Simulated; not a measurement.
**[GeMe3]- (C3H9Ge−): trial inputs and their diagnosis**

5 inputs were typed for [GeMe3]- (C3H9Ge−). Each is run as it stands; the log then has to tell whether the result can be used.

Method: the settings change from run to run; program: unnamed code, Gaussian basis.

## 1. The relaxed structure

An earlier B3LYP-D4/def2-SVPD relaxation fixed the geometry.

13 atoms, charge -1, spin multiplicity 1.

Atoms are counted from 1 here; the program's logs count them from 0.

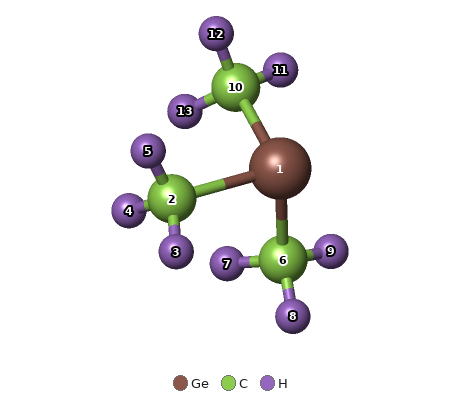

The geometry (germanium brown, carbon green, hydrogen purple); atoms are numbered from 1 in the order of the file.

## 2. Attempt 1

File in.yaml:

```yaml
crystal:
  periodic: [false, false, false]
  atoms:
    - {symbol: Ge, position_ang: [-0.020125, 0.018434, 1.169868]}
    - {symbol: C, position_ang: [1.766982, -0.018362, 0.036750]}
    - {symbol: H, position_ang: [2.372252, 0.883804, 0.277867]}
    - {symbol: H, position_ang: [1.508049, 0.009693, -1.057877]}
    - {symbol: H, position_ang: [2.307661, -0.846004, 0.294528]}
    - {symbol: C, position_ang: [-0.858587, 1.574156, 0.078009]}
    - {symbol: H, position_ang: [-0.771597, 1.294280, -1.047774]}
    - {symbol: H, position_ang: [-0.488287, 2.485180, 0.285099]}
    - {symbol: H, position_ang: [-1.971201, 1.617439, 0.333224]}
    - {symbol: C, position_ang: [-0.848728, -1.534433, 0.074583]}
    - {symbol: H, position_ang: [-1.928096, -1.596569, 0.277098]}
    - {symbol: H, position_ang: [-0.400241, -2.444918, 0.311314]}
    - {symbol: H, position_ang: [-0.687121, -1.320113, -1.008755]}
basis:
  gaussian: {orbitals: def2-mTZVP}
total_charge: -1
hamiltonian: {xc: {name: wB97M-V}, dispersion: rvv10}
accuracy: high
scf: {omitted_lower_state_checks: [starts]}
output: {forces: true}
```

The run is started by

```
dft run in.yaml --threads 2 --pin off --events-out ev --progress --plain --max-ram 4352MiB
```

Standard output:

```text
Error: invalid value for `hamiltonian.dispersion`: this functional's text states its nonlocal part
```

Wall time 0.05 s (2 threads of Arm Neoverse V1, shared host).

What is wrong: Refused before any calculation. The dispersion term doesn't go with the functional. Its coordinates are also moved off the relaxed structure. Cure: leave the dispersion key out, since this functional holds its own nonlocal correlation.

## 3. Attempt 2

File in.yaml:

```yaml
crystal:
  periodic: [false, false, false]
  atoms:
    - {symbol: Ge, position_ang: [0.003658, 0.003168, 1.150658]}
    - {symbol: C, position_ang: [1.758232, -0.005949, 0.055443]}
    - {symbol: D, position_ang: [2.378031, 0.876667, 0.290284]}
    - {symbol: H, position_ang: [1.551896, 0.002729, -1.032602]}
    - {symbol: H, position_ang: [2.359292, -0.904441, 0.279033]}
    - {symbol: C, position_ang: [-0.873812, 1.525572, 0.059532]}
    - {symbol: H, position_ang: [-0.783607, 1.342260, -1.028934]}
    - {symbol: H, position_ang: [-0.397107, 2.496430, 0.280220]}
    - {symbol: H, position_ang: [-1.947051, 1.618849, 0.299942]}
    - {symbol: C, position_ang: [-0.883765, -1.519004, 0.067350]}
    - {symbol: H, position_ang: [-1.961647, -1.590066, 0.294625]}
    - {symbol: H, position_ang: [-0.427537, -2.495205, 0.306519]}
    - {symbol: H, position_ang: [-0.776573, -1.351001, -1.022050]}
basis:
  gaussian: {orbitals: ANO-RCC-VTZP, fitting: {mean_field: def2-universal-jkfit}}
total_charge: -1
hamiltonian: {xc: {name: wB97}}
```

The command is unchanged.

Standard output:

```text
Error: YAML parse error: error: line 6 column 16: `D` is not an element symbol (H … Og, case-exact)
 --> <input>:6:16
  |
4 |     - {symbol: Ge, position_ang: [0.003658, 0.003168, 1.150658]}
5 |     - {symbol: C, position_ang: [1.758232, -0.005949, 0.055443]}
6 |     - {symbol: D, position_ang: [2.378031, 0.876667, 0.290284]}
  |                ^ `D` is not an element symbol (H … Og, case-exact)
7 |     - {symbol: H, position_ang: [1.551896, 0.002729, -1.032602]}
8 |     - {symbol: H, position_ang: [2.359292, -0.904441, 0.279033]}
  |
```

Run time: 0.05 s. Hardware: 2 threads of Arm Neoverse V1, shared host.

What is wrong: Refused before any calculation. An element symbol is wrong. To mend it, correct the symbol.

## 4. Attempt 3

File in.yaml:

```yaml
crystal:
  periodic: [false, false, false]
  atoms:
    - {symbol: Ge, position_ang: [0.002561, 0.002218, 0.690395]}
    - {symbol: C, position_ang: [1.230762, -0.004164, 0.033266]}
    - {symbol: H, position_ang: [1.426819, 0.613667, 0.203199]}
    - {symbol: H, position_ang: [1.086327, 0.001638, -0.722821]}
    - {symbol: H, position_ang: [1.415575, -0.633109, 0.195323]}
    - {symbol: C, position_ang: [-0.611669, 0.915343, 0.035719]}
    - {symbol: H, position_ang: [-0.470164, 0.805356, -0.617360]}
    - {symbol: H, position_ang: [-0.238264, 1.497858, 0.168132]}
    - {symbol: H, position_ang: [-1.168230, 0.971310, 0.209959]}
    - {symbol: C, position_ang: [-0.618636, -1.063303, 0.047145]}
    - {symbol: H, position_ang: [-1.176988, -1.113046, 0.176775]}
    - {symbol: H, position_ang: [-0.299276, -1.497123, 0.183911]}
    - {symbol: H, position_ang: [-0.543601, -0.810601, -0.613230]}
basis:
  gaussian: {orbitals: "6-31G*"}
total_charge: -1
hamiltonian: {xc: {name: HF}}
correlation: {method: ccsd_t}
accuracy: high
```

The command is unchanged.

Standard output (excerpt; [...] marks lines left out):

```text
Functional definition: HF
  name "HF"
  cite "Fock, Z. Phys. 61, 126 (1930) doi:10.1007/BF01340294"
  parent pbe
[...]
2201 factors; integrals over basis functions are off by at most 4.2e-9 eV
[...]
mean field -59580.10324586 eV, -2189.5284094410 hartree, gradient 2.5e-8 eV, S^2 0.000000; 0 other end points of the search recorded, 0 dependent functions left out
12 core orbitals not correlated: weight in the atoms' cores, before any rotation towards them, 1.000 or more for the frozen orbitals, at most 0.000 for the correlated occupied ones
reference -59580.10324586 eV, -2189.5284094410 hartree; 18, 18 occupied and 68, 68 virtual orbitals, 2201 factors
second order -18.95270340 eV of doubles, -0.00000000 eV of singles
cycle   1  -18.79203055 eV  change    1.6e-1 eV  update   9.1e-2
[...]
cycle  21  -19.28068909 eV  change   -1.0e-9 eV  update   3.0e-9
perturbative correction -0.42113194 eV, -0.0154763134 hartree
Total energy: -59599.80506689 eV, -2190.2524380093 hartree
```

Wall time 24 s (2 threads of Arm Neoverse V1, shared host); peak memory 0.68 GiB.

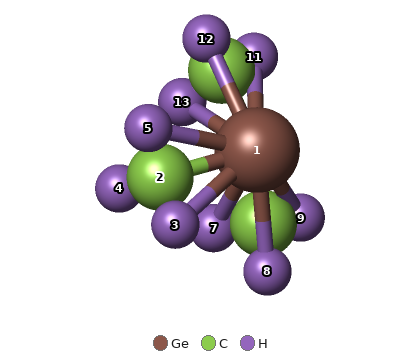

The geometry of this input.

What is wrong: The run converged, but a converged run isn't a right one. The geometry is squeezed well below its size. The shortest distance is 0.56 Å (C10–H12), against 1.10 Å in the relaxed molecule. Its energy is no property of the relaxed molecule. Cure: use the relaxed coordinates.

## 5. Attempt 4

File in.yaml:

```yaml
crystal:
  periodic: [false, false, false]
  atoms:
    - {symbol: Ge, position_ang: [0.008048, 0.006970, 2.531448]}
    - {symbol: C, position_ang: [3.868111, -0.013087, 0.121976]}
    - {symbol: H, position_ang: [5.231668, 1.928668, 0.638624]}
    - {symbol: H, position_ang: [3.414171, 0.006005, -2.271725]}
    - {symbol: H, position_ang: [5.190443, -1.989770, 0.613872]}
    - {symbol: C, position_ang: [-1.922387, 3.356259, 0.130970]}
    - {symbol: H, position_ang: [-1.723936, 2.952973, -2.263655]}
    - {symbol: H, position_ang: [-0.873636, 5.492145, 0.616485]}
    - {symbol: H, position_ang: [-4.283511, 3.561468, 0.659871]}
    - {symbol: C, position_ang: [-1.944284, -3.341810, 0.148169]}
    - {symbol: H, position_ang: [-4.315623, -3.498145, 0.648176]}
    - {symbol: H, position_ang: [-0.940581, -5.489451, 0.674342]}
    - {symbol: H, position_ang: [-1.708460, -2.972203, -2.248509]}
basis:
  gaussian: {orbitals: x2c-TZVPPall}
total_charge: -1
hamiltonian: {xc: {name: PBE0}, dispersion: d3bjatm}
scf: {omitted_lower_state_checks: [starts]}
output: {forces: true}
```

The command is unchanged.

Standard output (excerpt; [...] marks lines left out):

```text
Functional definition: PBE0
  name "PBE0"
  cite "Adamo & Barone, J. Chem. Phys. 110, 6158 (1999) doi:10.1063/1.478522"
  cite "Perdew, Burke & Ernzerhof, Phys. Rev. Lett. 77, 3865 (1996) doi:10.1103/PhysRevLett.77.3865"
  parent pbe
[...]
1493 factors; their error is unknown
[...]
mean field -60311.72154042 eV, -2216.4148858572 hartree, gradient 9.2e-6 eV, S^2 0.000000; 0 other end points of the search recorded, 0 dependent functions left out
[...]
reference -60311.72159836 eV, -2216.4148879865 hartree; 30, 30 occupied and 237, 237 virtual orbitals, 1493 factors
Total energy: -60311.84956011 eV, -2216.4195904939 hartree
Relativity: scalar
Atom 0 at     0.008048     0.006970     2.531448 Å, force    -0.002180    -0.001873    -0.685684 eV/Å
Atom 1 at     3.868111    -0.013087     0.121976 Å, force     1.367325    -0.010639    -0.840809 eV/Å
[...]
Atom 4 at     5.190443    -1.989770     0.613872 Å, force    -1.051222     1.702139    -0.462971 eV/Å
Atom 5 at    -1.922387     3.356259     0.130970 Å, force    -0.681875     1.187280    -0.837824 eV/Å
Atom 6 at    -1.723936     2.952973    -2.263655 Å, force    -0.217457     0.428220     2.018587 eV/Å
Atom 7 at    -0.873636     5.492145     0.616485 Å, force    -0.947127    -1.763548    -0.457309 eV/Å
Atom 8 at    -4.283511     3.561468     0.659871 Å, force     1.990122    -0.100632    -0.494694 eV/Å
Atom 9 at    -1.944284    -3.341810     0.148169 Å, force    -0.694038    -1.184478    -0.831919 eV/Å
Atom 10 at    -4.315623    -3.498145     0.648176 Å, force     1.998219     0.058550    -0.469345 eV/Å
Atom 11 at    -0.940581    -5.489451     0.674342 Å, force    -0.908886     1.774043    -0.491989 eV/Å
Atom 12 at    -1.708460    -2.972203    -2.248509 Å, force    -0.250151    -0.399113     2.020766 eV/Å
Dipole moment:     0.008107     0.006891     2.573567 e Å
Checks for a lower state left out: starts
```

Run time: 11 s. Hardware: 2 threads of Arm Neoverse V1, shared host; peak memory 0.58 GiB.

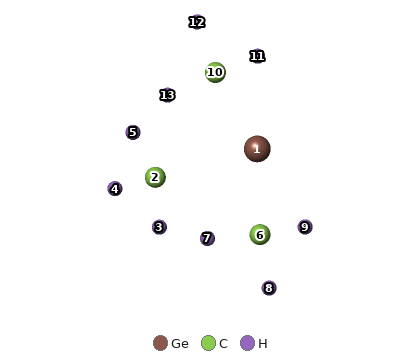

The geometry of this input.

Diagnosis: It ended without an error, which proves nothing about the input. The geometry is stretched to more than twice its size. The shortest distance is 2.43 Å (C2–H3), against 1.10 Å in the relaxed molecule. Its energy is no property of the relaxed molecule. To mend it, use the relaxed coordinates.

## 6. Attempt 5

File in.yaml:

```yaml
crystal:
  periodic: [false, false, false]
  atoms:
    - {symbol: Ge, position_ang: [0.003658, 0.003168, 1.150658]}
    - {symbol: C, position_ang: [1.758232, -0.005949, 0.055443]}
    - {symbol: H, position_ang: [2.378031, 0.876667, 0.290284]}
    - {symbol: H, position_ang: [1.551896, 0.002729, -1.032602]}
    - {symbol: H, position_ang: [2.359292, -0.904441, 0.279033]}
    - {symbol: C, position_ang: [-0.873812, 1.525572, 0.059532]}
    - {symbol: H, position_ang: [-0.783607, 1.342260, -1.028934]}
    - {symbol: H, position_ang: [-0.397107, 2.496430, 0.280220]}
    - {symbol: H, position_ang: [-1.947051, 1.618849, 0.299942]}
    - {symbol: C, position_ang: [-0.883765, -1.519004, 0.067350]}
    - {symbol: H, position_ang: [-1.961647, -1.590066, 0.294625]}
    - {symbol: H, position_ang: [-0.427537, -2.495205, 0.306519]}
    - {symbol: H, position_ang: [-0.776573, -1.351001, -1.022050]}
basis:
  gaussian: {orbitals: cc-pVTZ-DK, nuclear_model: gaussian}
total_charge: -1
hamiltonian: {xc: {name: HF}}
correlation: {method: mp2, frozen_orbitals: {Ge: 9}}
```

Launched as before.

Standard output:

```text
Functional definition: HF
  name "HF"
  cite "Fock, Z. Phys. 61, 126 (1930) doi:10.1007/BF01340294"
  parent pbe
  exchange = exact_x
  correlation = 0
Error: "frozen_orbitals" has no count for C
```

It took 0.05 s on 2 threads of Arm Neoverse V1, shared host.

Diagnosis: Refused before any calculation. Frozen orbitals are typed for one element alone, and the program wants a count for each. Fix: leave frozen_orbitals out, or give every element a count that its core really has.

## 7. How the tries ended

| attempt | level | ended | cause | time |
| --- | --- | --- | --- | --- |
| 1 | wB97M-V/def2-mTZVP | refused | the dispersion term doesn't go with the functional | 0.05 s |
| 2 | wB97/ANO-RCC-VTZP | refused | an element symbol is wrong | 0.05 s |
| 3 | CCSD(T)/6-31G* | converged | the geometry is squeezed well below its size | 24 s |
| 4 | PBE0/x2c-TZVPPall | converged | the geometry is stretched to more than twice its size | 11 s |
| 5 | MP2/cc-pVTZ-DK | refused | frozen orbitals are typed for one element alone, and the program wants a count for each | 0.05 s |

**Reading.** 3 refused, 2 converged. A refusal costs next to no computing time. The dangerous case is the input that converges on a wrong geometry, charge, spin, basis or grid: often only a look at the input shows it.
